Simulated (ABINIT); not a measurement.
## Diamond (Fd-3m, 2 atoms a cell): G0W0 in ABINIT against the wavefunction cutoff in GW

How does the gap of Diamond (Fd-3m, 2 atoms a cell) converge in the wavefunction cutoff in GW?

Calculated with ABINIT 10.8.3; LDA and many-body steps on it, plane waves.

## Step 1: The structure

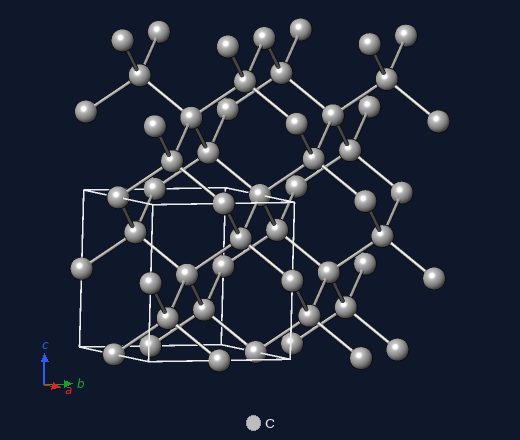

The starting structure, seen slightly off an axis (carbon light grey). 1×2×2 cells are drawn. This picture shows the conventional cell, with its axes. Some periodic images of atoms are drawn too.

Coordinates:

```cif
data_structure
_symmetry_space_group_name_H-M 'Fd-3m:1'
_symmetry_Int_Tables_number 227
_cell_length_a 3.5667
_cell_length_b 3.5667
_cell_length_c 3.5667
_cell_angle_alpha 90.000
_cell_angle_beta 90.000
_cell_angle_gamma 90.000
_cell_volume 45.37
loop_
_atom_site_label
_atom_site_type_symbol
_atom_site_symmetry_multiplicity
_atom_site_Wyckoff_symbol
_atom_site_fract_x
_atom_site_fract_y
_atom_site_fract_z
_atom_site_occupancy
C1 C 8 b 0.00000 0.00000 0.50000 1
```

The cell and positions come from the Crystallography Open Database and are kept as given unless a step says otherwise.

## Step 2: Screening, 6×6×6 mesh, 22 bands, screening to 130.6 eV

This step: ABINIT 10.8.3; RPA screening on LDA, plane waves, norm-conserving pseudopotentials.

The RPA dielectric matrix is built and inverted for each q.

run.abi

```
acell 3*1.0 Angstrom
rprim 
  -0.000000000000 1.783370000000 1.783370000000
  1.783370000000 -0.000000000000 1.783370000000
  1.783370000000 1.783370000000 0.000000000000
ntypat 1
znucl 6
natom 2
typat 1 1
xred 
  -0.000000000000 0.000000000000 0.000000000000
  0.250000000000 0.250000000000 0.250000000000
pp_dirpath "pseudos"
pseudos "C.upf"
ecut 37
ngkpt 6 6 6
nshiftk 1
shiftk 0 0 0
kptopt 1
chksymbreak 0
istwfk *1
occopt 1
irdwfk 1
optdriver 3
nband 22
ecuteps 4.8
inclvkb 2
awtr 1
symchi 1
ecutwfn 11.1
indata_prefix "in"
outdata_prefix "out"
tmpdata_prefix "tmp"
```

The run is started by

```bash
> OMP_NUM_THREADS=1 mpirun -n 4 abinit run.abi > log
```

What it wrote:

```text
.Version 10.8.3 of ABINIT. v10.8.2 released Aug 2026.

 Symmetries : space group Fd -3 m (#227); Bravais cF (face-center cubic)
[... echo of the input left out ...]
== DATASET  1 ==================================================================
-   mpi_nproc: 4, omp_nthreads: 1 (-1 if OMP is not activated)

--- !DatasetInfo
iteration_state: {dtset: 1, }
dimensions: {natom: 2, nkpt: 16, mband: 22, nsppol: 1, nspinor: 1, nspden: 1, mpw: 144, }
cutoff_energies: {ecut:  11.1, pawecutdg:  -1.0, }
electrons: {nelect:   8.00000000E+00, charge:   0.00000000E+00, occopt:   1.00000000E+00, tsmear:   1.00000000E-02, }

 SCREENING: Calculation of the susceptibility and dielectric matrices

 Based on a program developped by R.W. Godby, V. Olevano, G. Onida, and L. Reining.
 Incorporated in ABINIT by V. Olevano, G.-M. Rignanese, and M. Torrent.
.Using double precision arithmetic ; gwpc =  8

[... cell and pseudopotentials left out ...]
--------------------------------------------------------------------------------

 ==== K-mesh for the wavefunctions ====
 Number of points in the irreducible wedge :    16
[... list of points left out ...]
 Together with 48 symmetry operations and time-reversal symmetry
 yields   216 points in the full Brillouin Zone.

 ==== Q-mesh for the screening function ====
 Number of points in the irreducible wedge :    16
[... list of points left out ...]
 Together with 48 symmetry operations and time-reversal symmetry
 yields   216 points in the full Brillouin Zone.

 setmesh: FFT mesh size selected  =    12x   12x   12
          total number of points  =         1728

 vcoul_init : cutoff-mode = AUXILIARY_FUNCTION
 q-points for optical limit:   1
     1)      0.000010    0.000020    0.000030

- screening: taking advantage of time-reversal symmetry
- Maximum band index for partially occupied states nbvw = 4
- Remaining bands to be divided among processors   nbcw = 18
- Number of bands treated by each node ~4

 Number of electrons calculated from density =    7.9748; Expected =    8.0000
 average of density, n =  0.104176
 r_s =    1.3184
 omega_plasma =   31.1343 [eV]

 calculating chi0 at frequencies [eV] :
  1    0.000000E+00    0.000000E+00
  2    0.000000E+00    3.113432E+01

--------------------------------------------------------------------------------
  q-point number  1        q = ( 0.000000, 0.000000, 0.000000) [r.l.u.]
--------------------------------------------------------------------------------
[... chi0 elements left out ...]
 For q-point:  0.000010 0.000020 0.000030
  dielectric constant =   5.9293
  dielectric constant without local fields =   6.3187

  Average fulfillment of the sum rule on Im[epsilon] for q-point    1 :     49.77  [%]
[... wings left out ...]
  q-point number  2        q = ( 0.166667, 0.000000, 0.000000) [r.l.u.]
--------------------------------------------------------------------------------
[... chi0 elements left out ...]
  Average fulfillment of the sum rule on Im[epsilon] for q-point    2 :     86.96  [%]

 [... 14 further q-points ...]
```

Run time: 3.3 s. Hardware: 4 MPI ranks of Arm Neoverse N1, shared host; peak memory 0.24 GiB.

Numbers from this step:

| Quantity | Value |
| --- | --- |
| ε∞ with local fields, on this mesh, along the program's q direction | 5.929 |
| the same without local fields | 6.319 |
| plasma frequency | 31.13 eV |
| plane waves in the screening matrix | 51 |

Local fields lower ε∞ by 6 %. On a Γ-centred mesh this coarse the value itself is usually too large, while a short band sum pulls it down.

## Step 3: 11.1 Ha

This step: G0W0 on LDA, plane waves, norm-conserving pseudopotentials.

run.abi, as its differences from that of step 2:

```diff
@@ -23,8 +23,17 @@
 irdwfk 1
-optdriver 3
+optdriver 4
 nband 22
+gwcalctyp 0
+ecutsigx 11.1
+symsigma 1
+nkptgw 2
+kptgw 
+  0.0000000000 0.0000000000 0.0000000000
+  0.3333333333 0.3333333333 0.0000000000
+bdgw 
+  2 7
+  3 6
 ecuteps 4.8
-inclvkb 2
-awtr 1
-symchi 1
+irdscr 1
+ppmodel 1
 ecutwfn 11.1
```

What it wrote:

```text
.Version 10.8.3 of ABINIT. v10.8.2 released Aug 2026.

 Symmetries : space group Fd -3 m (#227); Bravais cF (face-center cubic)
[... echo of the input left out ...]
== DATASET  1 ==================================================================
-   mpi_nproc: 4, omp_nthreads: 1 (-1 if OMP is not activated)

--- !DatasetInfo
iteration_state: {dtset: 1, }
dimensions: {natom: 2, nkpt: 16, mband: 22, nsppol: 1, nspinor: 1, nspden: 1, mpw: 144, }
cutoff_energies: {ecut:  11.1, pawecutdg:  -1.0, }
electrons: {nelect:   8.00000000E+00, charge:   0.00000000E+00, occopt:   1.00000000E+00, tsmear:   1.00000000E-02, }

 SIGMA: Calculation of the GW corrections

 Based on a program developped by R.W. Godby, V. Olevano, G. Onida, and L. Reining.
 Incorporated in ABINIT by V. Olevano, G.-M. Rignanese, and M. Torrent.
.Using double precision arithmetic ; gwpc =  8

[... cell and pseudopotentials left out ...]
--------------------------------------------------------------------------------

 ==== K-mesh for the wavefunctions ====
 Number of points in the irreducible wedge :    16
[... list of points left out ...]
 Together with 48 symmetry operations and time-reversal symmetry
 yields   216 points in the full Brillouin Zone.

 ==== Q-mesh for screening function ====
 Number of points in the irreducible wedge :    16
[... list of points left out ...]
 Together with 48 symmetry operations and time-reversal symmetry
 yields   216 points in the full Brillouin Zone.

 vcoul_init : cutoff-mode = AUXILIARY_FUNCTION
 q-points for optical limit:   1
     1)      0.000010    0.000020    0.000030
 setmesh: FFT mesh size selected  =    20x   20x   20
          total number of points  =         8000

 Number of electrons calculated from density =    7.9748; Expected =    8.0000
 average of density, n =  0.104176
 r_s =    1.3184
 omega_plasma =   31.1343 [eV]

 === KS Band Gaps ===
  >>>> For spin  1
   Minimum direct gap =   5.5609 [eV], located at k-point      :   0.0000  0.0000  0.0000
   Fundamental gap    =   4.1619 [eV], Top of valence bands at :   0.0000  0.0000  0.0000
                                       Bottom of conduction at :   0.3333  0.3333  0.0000
 SIGMA fundamental parameters:
 PLASMON POLE MODEL  1
 number of plane-waves for SigmaX                  137
 number of plane-waves for SigmaC and W             51
 number of plane-waves for wavefunctions           137
 number of bands                                    22
 number of independent spin polarizations            1
 number of spinorial components                      1
 number of k-points in IBZ                          16
 number of q-points in IBZ                          16
 number of symmetry operations                      48
 number of k-points in BZ                          216
 number of q-points in BZ                          216
 number of frequencies for dSigma/dE                 9
 frequency step for dSigma/dE [eV]                0.25
 number of omega for Sigma on real axis              0
 max omega for Sigma on real axis  [eV]           0.00
 zcut for avoiding poles [eV]                     0.10

 EPSILON^-1 parameters (SCR file):
 dimension of the eps^-1 matrix on file             51
 dimension of the eps^-1 matrix used                51
 number of plane-waves for wavefunctions           137
 number of bands                                    22
 number of q-points in IBZ                          16
 number of frequencies                               2
 number of real frequencies                          1
 number of imag frequencies                          1

 matrix elements of self-energy operator (all in [eV])

 Perturbative Calculation

--- !SelfEnergy_ee
iteration_state: {dtset: 1, }
kpoint     : [   0.000,    0.000,    0.000, ]
spin       : 1
KS_gap     :    5.561
QP_gap     :    7.333
Delta_QP_KS:    1.772
data: !SigmaeeData |
     Band     E0 <VxcDFT>   SigX SigC(E0)      Z dSigC/dE  Sig(E)    E-E0       E
        2  10.035 -16.707 -19.117   2.312   0.836  -0.196 -16.789  -0.083   9.953
        3  10.035 -16.707 -19.117   2.312   0.836  -0.196 -16.789  -0.083   9.953
        4  10.035 -16.707 -19.117   2.312   0.836  -0.196 -16.789  -0.083   9.953
        5  15.596 -15.515  -9.369  -4.129   0.838  -0.194 -13.825   1.690  17.286
        6  15.596 -15.515  -9.369  -4.129   0.838  -0.194 -13.825   1.690  17.286
        7  15.596 -15.515  -9.369  -4.129   0.838  -0.194 -13.825   1.690  17.286

--- !SelfEnergy_ee
iteration_state: {dtset: 1, }
kpoint     : [   0.333,    0.333,    0.000, ]
spin       : 1
KS_gap     :    9.488
QP_gap     :   11.221
Delta_QP_KS:    1.733
data: !SigmaeeData |
     Band     E0 <VxcDFT>   SigX SigC(E0)      Z dSigC/dE  Sig(E)    E-E0       E
        3   4.709 -15.860 -20.170   3.684   0.821  -0.218 -16.374  -0.514   4.195
        4   4.709 -15.860 -20.170   3.684   0.821  -0.218 -16.374  -0.514   4.195
        5  14.197 -14.331  -8.738  -4.150   0.844  -0.184 -13.112   1.219  15.416
        6  17.756 -13.369  -6.972  -4.892   0.844  -0.184 -12.099   1.270  19.026

== END DATASET(S) ==============================================================
================================================================================

 -outvars: echo values of variables after computation  --------
           etotal      0.0000000000E+00
            nband          22
             nkpt          16
          spgroup         227
 [... the other variables as echoed above ...]

 Calculation completed.
```

Wall time 2.1 s (4 MPI ranks); peak memory 0.07 GiB.

Numbers from this step:

| Quantity | Value |
| --- | --- |
| G0W0 gap on the points computed | 5.463 eV |
| starting gap on the mesh | 4.162 eV |
| k of the valence top | 0, 0, 0 |
| k of the conduction bottom | 0.3333, 0.3333, 0 |
| Z at the valence top | 0.836 |
| Z at the conduction bottom | 0.844 |
| least direct G0W0 gap on the computed points | 7.333 eV |

## Step 4: Screening, 6×6×6 mesh, 22 bands, screening to 130.6 eV

This step: RPA screening on LDA, plane waves, norm-conserving pseudopotentials.

run.abi, as its differences from that of step 3:

```diff
@@ -23,18 +23,9 @@
 irdwfk 1
-optdriver 4
+optdriver 3
 nband 22
-gwcalctyp 0
-ecutsigx 11.1
-symsigma 1
-nkptgw 2
-kptgw 
-  0.0000000000 0.0000000000 0.0000000000
-  0.3333333333 0.3333333333 0.0000000000
-bdgw 
-  2 7
-  3 6
 ecuteps 4.8
-irdscr 1
-ppmodel 1
-ecutwfn 11.1
+inclvkb 2
+awtr 1
+symchi 1
+ecutwfn 18.5
 indata_prefix "in"
```

What it wrote:

```text
.Version 10.8.3 of ABINIT. v10.8.2 released Aug 2026.

 Symmetries : space group Fd -3 m (#227); Bravais cF (face-center cubic)
[... echo of the input left out ...]
== DATASET  1 ==================================================================
-   mpi_nproc: 4, omp_nthreads: 1 (-1 if OMP is not activated)

--- !DatasetInfo
iteration_state: {dtset: 1, }
dimensions: {natom: 2, nkpt: 16, mband: 22, nsppol: 1, nspinor: 1, nspden: 1, mpw: 302, }
cutoff_energies: {ecut:  18.5, pawecutdg:  -1.0, }
electrons: {nelect:   8.00000000E+00, charge:   0.00000000E+00, occopt:   1.00000000E+00, tsmear:   1.00000000E-02, }

 SCREENING: Calculation of the susceptibility and dielectric matrices

 Based on a program developped by R.W. Godby, V. Olevano, G. Onida, and L. Reining.
 Incorporated in ABINIT by V. Olevano, G.-M. Rignanese, and M. Torrent.
.Using double precision arithmetic ; gwpc =  8

[... cell and pseudopotentials left out ...]
--------------------------------------------------------------------------------

 ==== K-mesh for the wavefunctions ====
 Number of points in the irreducible wedge :    16
[... list of points left out ...]
 Together with 48 symmetry operations and time-reversal symmetry
 yields   216 points in the full Brillouin Zone.

 ==== Q-mesh for the screening function ====
 Number of points in the irreducible wedge :    16
[... list of points left out ...]
 Together with 48 symmetry operations and time-reversal symmetry
 yields   216 points in the full Brillouin Zone.

 setmesh: FFT mesh size selected  =    20x   20x   20
          total number of points  =         8000

 vcoul_init : cutoff-mode = AUXILIARY_FUNCTION
 q-points for optical limit:   1
     1)      0.000010    0.000020    0.000030

- screening: taking advantage of time-reversal symmetry
- Maximum band index for partially occupied states nbvw = 4
- Remaining bands to be divided among processors   nbcw = 18
- Number of bands treated by each node ~4

 Number of electrons calculated from density =    7.9965; Expected =    8.0000
 average of density, n =  0.104459
 r_s =    1.3172
 omega_plasma =   31.1766 [eV]

 calculating chi0 at frequencies [eV] :
  1    0.000000E+00    0.000000E+00
  2    0.000000E+00    3.117663E+01

--------------------------------------------------------------------------------
  q-point number  1        q = ( 0.000000, 0.000000, 0.000000) [r.l.u.]
--------------------------------------------------------------------------------
[... chi0 elements left out ...]
 For q-point:  0.000010 0.000020 0.000030
  dielectric constant =   5.8468
  dielectric constant without local fields =   6.2273

  Average fulfillment of the sum rule on Im[epsilon] for q-point    1 :     50.31  [%]
[... wings left out ...]
  q-point number  2        q = ( 0.166667, 0.000000, 0.000000) [r.l.u.]
--------------------------------------------------------------------------------
[... chi0 elements left out ...]
  Average fulfillment of the sum rule on Im[epsilon] for q-point    2 :     87.14  [%]

 [... 14 further q-points ...]
```

Run time: 6.3 s. Hardware: 4 MPI ranks; peak memory 0.32 GiB; 25 s of CPU time.

Numbers from this step:

- ε∞ with local fields, on this mesh, along the program's q direction: 5.847
- the same without local fields: 6.227
- plasma frequency: 31.18 eV
- plane waves in the screening matrix: 51

## Step 5: 18.5 Ha

The self-energy is evaluated for the states that the input lists, and the levels follow from it, in one-shot runs by the linearised quasiparticle equation.

This step: G0W0 on LDA, plane waves, norm-conserving pseudopotentials.

run.abi, as its differences from that of step 4:

```diff
@@ -23,8 +23,17 @@
 irdwfk 1
-optdriver 3
+optdriver 4
 nband 22
+gwcalctyp 0
+ecutsigx 18.5
+symsigma 1
+nkptgw 2
+kptgw 
+  0.0000000000 0.0000000000 0.0000000000
+  0.3333333333 0.3333333333 0.0000000000
+bdgw 
+  2 7
+  3 6
 ecuteps 4.8
-inclvkb 2
-awtr 1
-symchi 1
+irdscr 1
+ppmodel 1
 ecutwfn 18.5
```

What it wrote:

```text
.Version 10.8.3 of ABINIT. v10.8.2 released Aug 2026.

 Symmetries : space group Fd -3 m (#227); Bravais cF (face-center cubic)
[... echo of the input left out ...]
== DATASET  1 ==================================================================
-   mpi_nproc: 4, omp_nthreads: 1 (-1 if OMP is not activated)

--- !DatasetInfo
iteration_state: {dtset: 1, }
dimensions: {natom: 2, nkpt: 16, mband: 22, nsppol: 1, nspinor: 1, nspden: 1, mpw: 302, }
cutoff_energies: {ecut:  18.5, pawecutdg:  -1.0, }
electrons: {nelect:   8.00000000E+00, charge:   0.00000000E+00, occopt:   1.00000000E+00, tsmear:   1.00000000E-02, }

 SIGMA: Calculation of the GW corrections

 Based on a program developped by R.W. Godby, V. Olevano, G. Onida, and L. Reining.
 Incorporated in ABINIT by V. Olevano, G.-M. Rignanese, and M. Torrent.
.Using double precision arithmetic ; gwpc =  8

[... cell and pseudopotentials left out ...]
--------------------------------------------------------------------------------

 ==== K-mesh for the wavefunctions ====
 Number of points in the irreducible wedge :    16
[... list of points left out ...]
 Together with 48 symmetry operations and time-reversal symmetry
 yields   216 points in the full Brillouin Zone.

 ==== Q-mesh for screening function ====
 Number of points in the irreducible wedge :    16
[... list of points left out ...]
 Together with 48 symmetry operations and time-reversal symmetry
 yields   216 points in the full Brillouin Zone.

 vcoul_init : cutoff-mode = AUXILIARY_FUNCTION
 q-points for optical limit:   1
     1)      0.000010    0.000020    0.000030
 setmesh: FFT mesh size selected  =    20x   20x   20
          total number of points  =         8000

 Number of electrons calculated from density =    7.9965; Expected =    8.0000
[...]
number of omega for Sigma on real axis              0
 max omega for Sigma on real axis  [eV]           0.00
 zcut for avoiding poles [eV]                     0.10

 EPSILON^-1 parameters (SCR file):
 dimension of the eps^-1 matrix on file             51
 dimension of the eps^-1 matrix used                51
 number of plane-waves for wavefunctions           283
 number of bands                                    22
 number of q-points in IBZ                          16
 number of frequencies                               2
 number of real frequencies                          1
 number of imag frequencies                          1

 matrix elements of self-energy operator (all in [eV])

 Perturbative Calculation

--- !SelfEnergy_ee
iteration_state: {dtset: 1, }
kpoint     : [   0.000,    0.000,    0.000, ]
spin       : 1
KS_gap     :    5.561
QP_gap     :    7.334
Delta_QP_KS:    1.773
data: !SigmaeeData |
     Band     E0 <VxcDFT>   SigX SigC(E0)      Z dSigC/dE  Sig(E)    E-E0       E
        2  10.035 -16.821 -19.285   2.265   0.834  -0.199 -16.987  -0.166   9.869
        3  10.035 -16.821 -19.285   2.265   0.834  -0.199 -16.987  -0.166   9.869
        4  10.035 -16.821 -19.285   2.265   0.834  -0.199 -16.987  -0.166   9.869
[...]
--- !SelfEnergy_ee
iteration_state: {dtset: 1, }
kpoint     : [   0.333,    0.333,    0.000, ]
spin       : 1
KS_gap     :    9.488
QP_gap     :   11.246
Delta_QP_KS:    1.757
data: !SigmaeeData |
     Band     E0 <VxcDFT>   SigX SigC(E0)      Z dSigC/dE  Sig(E)    E-E0       E
[...]
5  14.197 -14.410  -8.804  -4.197   0.843  -0.186 -13.222   1.188  15.385
        6  17.756 -13.419  -7.011  -4.920   0.844  -0.185 -12.164   1.254  19.011

== END DATASET(S) ==============================================================
================================================================================

 -outvars: echo values of variables after computation  --------
           etotal      0.0000000000E+00
            nband          22
             nkpt          16
          spgroup         227
 [... the other variables as echoed above ...]

 Calculation completed.
```

Elapsed: 2.3 s, on 4 MPI ranks; peak memory 0.09 GiB.

Numbers from this step:

```
G0W0 gap on the points computed              : 5.516 eV
starting gap on the mesh                     : 4.162 eV
k of the valence top                         : 0, 0, 0
k of the conduction bottom                   : 0.3333, 0.3333, 0
Z at the valence top                         : 0.834
Z at the conduction bottom                   : 0.843
least direct G0W0 gap on the computed points : 7.334 eV
```

The gap on the mesh goes from 4.16 eV to 5.52 eV, a correction of +1.35 eV.

(Continued in part 2 of 2.)

[Paths, hosts, dates, memory and timing lines, banners, echoed tables and standing remarks are left out of the program output.]

[Logs are printed without paths, hosts, clocks, repeated set-up lines and the standing remarks that a program may print on its own settings, such as how far it seeks lower states.]

[Runs of the session that timed out or met a known fault of the program may be left out.]

[Hosts, paths, dates, database ids (printed as entryN), source tags and the programs' standing remarks are cut or masked in the printed files.]

[G0W0 gaps are taken among the corrected bands and points alone; a level outside them can change the order at an edge.]

[Where the unnamed code stands beside ABINIT at settings called matched, ABINIT's density can come from a denser mesh and the files from another edition; pairs whose starting gaps differed by over 0.03 eV were left out, so agreement reads better than it is.]
